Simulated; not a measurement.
# Relaxation around a Mg vacancy in LiMgVO₄

A Mg vacancy in LiMgVO₄, a crystal with space group Cmcm: neutral, in a supercell of 55 atoms whose total spin moment was set to 2 μB. The atoms were relaxed with PBEsol.

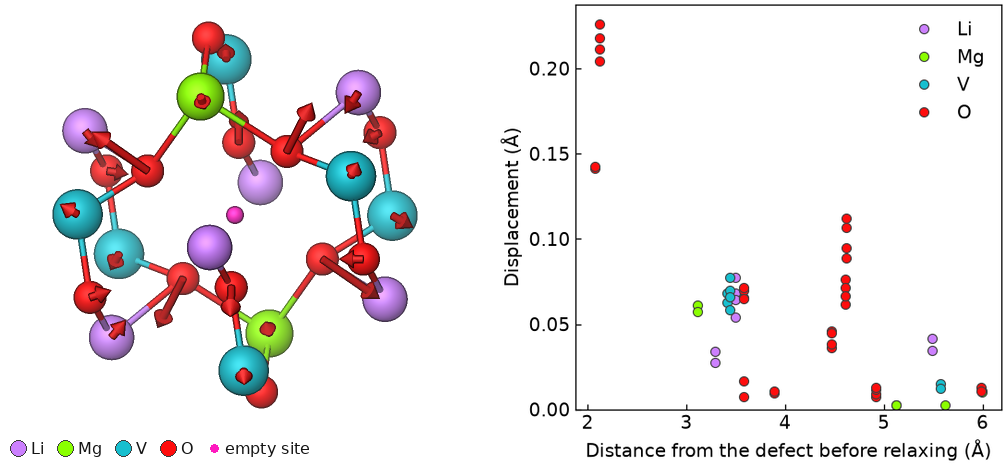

Left: the surroundings of the defect before relaxing, with arrows 7 times as long as the displacements. Right: how far each atom moves.

The nearest neighbours of the empty site are six O. Their distance from it grows from 2.11 to 2.29 Å on average. The largest displacement is 0.23 Å; beyond 4.2 Å, half the shortest distance between a defect and its periodic image, no atom moves by more than 0.12 Å.

The run (relaxation of atoms, PBEsol, spin-polarised, Li8Mg7V8O32, 55 atoms, k-mesh 1×1×1, cutoff 420 eV) took 2.9 min on 4 threads of Arm Neoverse V1, shared host.
